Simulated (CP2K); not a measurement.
# HF/3-21G run of C3H6O (SMILES CC1CO1)

Aim: the energy change on altering one bond length of C3H6O at HF/3-21G, from 2 runs. 

The results are computed with CP2K 2026.2.

3 further runs of the same task are left out: 1 that didn't finish, 2 set aside as unsound or not needed.

**The experiment to reproduce.**

NIST CCCBDB quotes, for the gas: dipole moment 2.01 D.

The results are compared with them further down.

## 1. The structure to begin with

C3H6O: 10 atoms, total charge 0, spin state singlet. SMILES: `CC1CO1`. Geometry: relaxed at PBE0-D4/def2-TZVP.

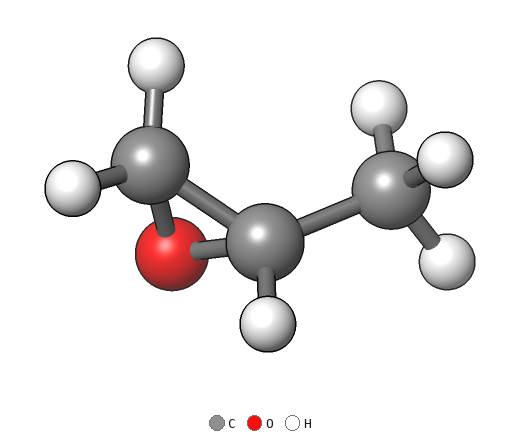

The structure, seen from a chosen angle (carbon grey, oxygen red, hydrogen white).

## 2. The energy at HF/3-21G

Input file calc.inp:

```
&GLOBAL
    PROJECT_NAME calc
    RUN_TYPE ENERGY
    PRINT_LEVEL MEDIUM
&END
&FORCE_EVAL
    METHOD Quickstep
    &DFT
        BASIS_SET_FILE_NAME ./3_21g.basis
        POTENTIAL_FILE_NAME POTENTIAL
        &QS
            METHOD GAPW
            EPS_DEFAULT 1.0E-10
        &END
        &MGRID
            CUTOFF 280
            REL_CUTOFF 50
            NGRIDS 4
        &END
        &POISSON
            PERIODIC NONE
            POISSON_SOLVER MULTIPOLE
        &END
        &SCF
            SCF_GUESS ATOMIC
            EPS_SCF 1.0E-06
            MAX_SCF 30
            &OT
                MINIMIZER DIIS
                PRECONDITIONER FULL_ALL
            &END
            &OUTER_SCF
                EPS_SCF 1.0E-06
                MAX_SCF 8
            &END
        &END
        &XC
            &XC_FUNCTIONAL NONE
            &END
            &HF
                FRACTION 1
                &SCREENING
                    EPS_SCHWARZ 1.0E-10
                &END
                &MEMORY
                    MAX_MEMORY 1050
                &END
            &END
        &END
        &PRINT
            &MOMENTS
                PERIODIC F
                REFERENCE COM
                MAX_MOMENT 1
            &END
            &MO_CUBES
                NLUMO 5
                NHOMO -1
                WRITE_CUBE F
            &END
            &LOWDIN ON
            &END
            &HIRSHFELD OFF
            &END
        &END
    &END
    &SUBSYS
        &CELL
            ABC 10 9.8 11.2
            PERIODIC NONE
        &END
        &COORD
            SCALED T
            C    0.52126500   0.53950000   0.38206250
            C    0.54506500   0.47450000   0.50095536
            C    0.44550500   0.47770408   0.59612500
            O    0.46712500   0.35746939   0.52834821
            H    0.41432500   0.54557143   0.36331250
            H    0.56309500   0.64253061   0.38003571
            H    0.56868500   0.48033673   0.31101786
            H    0.64944500   0.46484694   0.52766964
            H    0.35055500   0.52874490   0.58015179
            H    0.47678500   0.47237755   0.68898214
        &END
        &KIND C
            BASIS_SET 3-21G
            POTENTIAL ALL
            LEBEDEV_GRID 194
            RADIAL_GRID 100
        &END
        &KIND O
            BASIS_SET 3-21G
            POTENTIAL ALL
            LEBEDEV_GRID 194
            RADIAL_GRID 100
        &END
        &KIND H
            BASIS_SET 3-21G
            POTENTIAL ALL
            LEBEDEV_GRID 194
            RADIAL_GRID 100
        &END
    &END
&END
```

Started as:

```sh
$ OMP_NUM_THREADS=1 cp2k.psmp calc.inp > calc.out
```

Output:

```text
CP2K| version string:                                       CP2K version 2026.2
[...]
 GLOBAL| Method name                                                        CP2K
[...]
 GLOBAL| Run type                                                         ENERGY
[...]
 DFT| Spin restricted Kohn-Sham (RKS) calculation                            RKS
 DFT| Multiplicity                                                             1
[...]
 DFT| Charge                                                                   0
[...]
 QS| Method:                                                                GAPW
[...]
 QS| Density cutoff [a.u.]:                                                140.0
[...]
 QS| Relative density cutoff [a.u.]:                                        25.0
[...]
                             - Atoms:                                         10
[...]
                             - Spherical basis functions:                     48
[...]
 Number of electrons:                                                         32
[...]
     1 OT DIIS     0.15E+00    0.5     0.24354412      -184.9444996665 -1.85E+02
[...]
    16 OT DIIS     0.15E+00    0.2     0.00000050      -190.8252358114 -4.59E-10
  *** SCF run converged in    16 steps ***
[...]
  Overlap energy of the core charge distribution:               0.00000565737563
  Self energy of the core charge distribution:               -168.71120383823850
  Core Hamiltonian energy:                                    -24.58152789877917
  Hartree energy:                                              59.80836571497517
  Exchange-correlation energy:                                  0.00000000000000
  Hartree-Fock Exchange energy:                               -25.83853192576862
[...]
                     Mulliken Population Analysis
 #  Atom  Element  Kind  Atomic population                           Net charge
       1     C        1          6.599628                             -0.599628
       2     C        1          5.999502                              0.000498
       3     C        1          6.141745                             -0.141745
       4     O        2          8.583398                             -0.583398
       5     H        3          0.779738                              0.220262
       6     H        3          0.794299                              0.205701
       7     H        3          0.776055                              0.223945
       8     H        3          0.767992                              0.232008
       9     H        3          0.780338                              0.219662
      10     H        3          0.777305                              0.222695
 # Total charge                             32.000000                  0.000000
[...]
  Dipole moment [Debye]
    X=  0.6202800E+00 Y=  0.2500128E+01 Z=  0.2437583E+00  Total=      2.5874321
[...]
 HOMO - LUMO gap [eV] :   19.116749
 ENERGY| Total FORCE_EVAL ( QS ) energy [hartree]           -190.825235811380452
[...]
```

Wall time 5.4 s (1 thread of Arm Neoverse V2, shared host); peak memory 0.57 GiB.

## 3. The distorted shape

Input file molecule.inp:

```
&FORCE_EVAL
  METHOD QS
  &DFT
    BASIS_SET_FILE_NAME ./3_21g.basis
    POTENTIAL_FILE_NAME POTENTIAL
    CHARGE 0
    MULTIPLICITY 1
    &QS
      METHOD GAPW
      EPS_DEFAULT 1.0E-10
    &END QS
    &MGRID
      CUTOFF 280
      REL_CUTOFF 50
      NGRIDS 4
    &END MGRID
    &POISSON
      PERIODIC NONE
      POISSON_SOLVER MULTIPOLE
    &END POISSON
    &SCF
      SCF_GUESS ATOMIC
      EPS_SCF 1.0E-07
      MAX_SCF 150
      ADDED_MOS 5
      &DIAGONALIZATION
        ALGORITHM STANDARD
      &END DIAGONALIZATION
      &MIXING
        METHOD DIRECT_P_MIXING
        ALPHA 0.4
      &END MIXING
    &END SCF
    &XC
      &XC_FUNCTIONAL NONE
      &END XC_FUNCTIONAL
      &HF
        FRACTION 1
        &SCREENING
          EPS_SCHWARZ 1.0E-10
          SCREEN_ON_INITIAL_P F
        &END SCREENING
        &INTERACTION_POTENTIAL
          POTENTIAL_TYPE COULOMB
        &END INTERACTION_POTENTIAL
        &MEMORY
          MAX_MEMORY 1050
        &END MEMORY
      &END HF
    &END XC
    &PRINT
      &MOMENTS
        PERIODIC F
        REFERENCE COM
        MAX_MOMENT 1
      &END MOMENTS
      &MO ON
        ENERGIES T
        OCCUPATION_NUMBERS T
        NDIGITS 6
        &EACH
          QS_SCF 0
        &END EACH
        ADD_LAST NUMERIC
      &END MO
      &LOWDIN ON
      &END LOWDIN
      &HIRSHFELD OFF
      &END HIRSHFELD
      &MO_MOLDEN ON
        NDIGITS 8
      &END MO_MOLDEN
    &END PRINT
  &END DFT
  &SUBSYS
    &CELL
      ABC [angstrom] 10.8 9.8 11.2
      PERIODIC NONE
    &END CELL
    &COORD
      C     -0.624233     0.478879    -1.401958
      C     -0.386233    -0.158121    -0.070358
      C     -1.381833    -0.126721     0.995542
      O     -1.165633    -1.305021     0.236442
      H     -1.693633     0.538379    -1.611958
      H     -0.205933     1.488579    -1.424658
      H     -0.150033    -0.100921    -2.197658
      H      1.492600    -0.328400     0.468200
      H     -2.331333     0.373479     0.816642
      H     -1.069033    -0.178921     2.035542
    &END COORD
    &TOPOLOGY
      &CENTER_COORDINATES
      &END CENTER_COORDINATES
    &END TOPOLOGY
    &KIND C
      BASIS_SET 3-21G
      POTENTIAL ALL
      LEBEDEV_GRID 194
      RADIAL_GRID 100
    &END KIND
    &KIND O
      BASIS_SET 3-21G
      POTENTIAL ALL
      LEBEDEV_GRID 194
      RADIAL_GRID 100
    &END KIND
    &KIND H
      BASIS_SET 3-21G
      POTENTIAL ALL
      LEBEDEV_GRID 194
      RADIAL_GRID 100
    &END KIND
  &END SUBSYS
&END FORCE_EVAL

&GLOBAL
  PROJECT molecule
  RUN_TYPE ENERGY
  PRINT_LEVEL MEDIUM
&END GLOBAL
```

Started as:

```sh
$ OMP_NUM_THREADS=1 cp2k.psmp -i molecule.inp > molecule.out 2>&1
```

Output, cut to the lines that bear on the results:

```text
CP2K| version string:                                       CP2K version 2026.2
[...]
 GLOBAL| Method name                                                        CP2K
[...]
 GLOBAL| Run type                                                         ENERGY
[...]
 DFT| Spin restricted Kohn-Sham (RKS) calculation                            RKS
 DFT| Multiplicity                                                             1
[...]
 DFT| Charge                                                                   0
[...]
 QS| Method:                                                                GAPW
[...]
 QS| Density cutoff [a.u.]:                                                140.0
[...]
 QS| Relative density cutoff [a.u.]:                                        25.0
[...]
                             - Atoms:                                         10
[...]
                             - Spherical basis functions:                     48
[...]
 Number of electrons:                                                         32
[...]
     1 P_Mix/Diag. 0.40E+00    0.5     0.44069875      -191.9789366653 -1.92E+02
[...]
    20 DIIS/Diag.  0.15E-06    0.3     0.00000004      -190.6780971037  1.14E-13
  *** SCF run converged in    20 steps ***
[...]
  Overlap energy of the core charge distribution:               0.00000477857790
  Self energy of the core charge distribution:               -168.71120383823850
  Core Hamiltonian energy:                                    -25.04340620323211
  Hartree energy:                                              60.24404619767304
  Exchange-correlation energy:                                  0.00000000000000
  Hartree-Fock Exchange energy:                               -25.61355388462305
[...]
                     Mulliken Population Analysis
 #  Atom  Element  Kind  Atomic population                           Net charge
       1     C        1          6.621324                             -0.621324
       2     C        1          5.782641                              0.217359
       3     C        1          6.155017                             -0.155017
       4     O        2          8.569682                             -0.569682
[...]
  Dipole moment [Debye]
    X= -0.7122871E+00 Y=  0.2591048E+01 Z= -0.1039301E+00  Total=      2.6891794
 ENERGY| Total FORCE_EVAL ( QS ) energy [hartree]           -190.678097103673622
[...]
```

Run time: 6.3 s. Hardware: 1 thread of Arm Neoverse V2, shared host; peak memory 0.62 GiB.

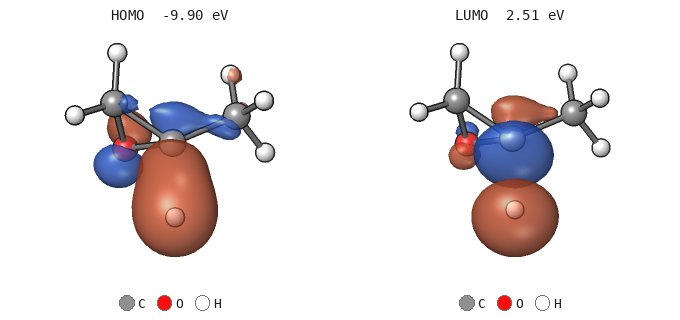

Frontier orbitals of this run, surfaces at ±0.2 Å^-3/2.

## 4. What came out

Level: HF/3-21G.

```
                                                         quantity          value
                                        first shape: total energy  -190.82524 Eh
                                       first shape: dipole moment         2.59 D
                                         first shape: HOMO energy      -11.64 eV
                                         first shape: LUMO energy        7.48 eV
                                       first shape: HOMO–LUMO gap       19.12 eV
                                    distorted shape: total energy  -190.67810 Eh
                                   distorted shape: dipole moment         2.69 D
                                     distorted shape: HOMO energy       -9.90 eV
                                     distorted shape: LUMO energy        2.51 eV
                                   distorted shape: HOMO–LUMO gap       12.41 eV
energy change with the C2–H8 bond stretched from 1.090 to 1.962 Å       4.004 eV
```

**Reading.** With the C2–H8 bond stretched from 1.090 to 1.962 Å the energy rises by 4.00 eV (92 kcal/mol). The first shape isn't relaxed at this level, so the change isn't measured from a minimum. A restricted reference can't describe the breaking bond well at this length. The measured dipole moment is 2.01 D (NIST CCCBDB); the computed value is 0.58 D (29 %) too high.
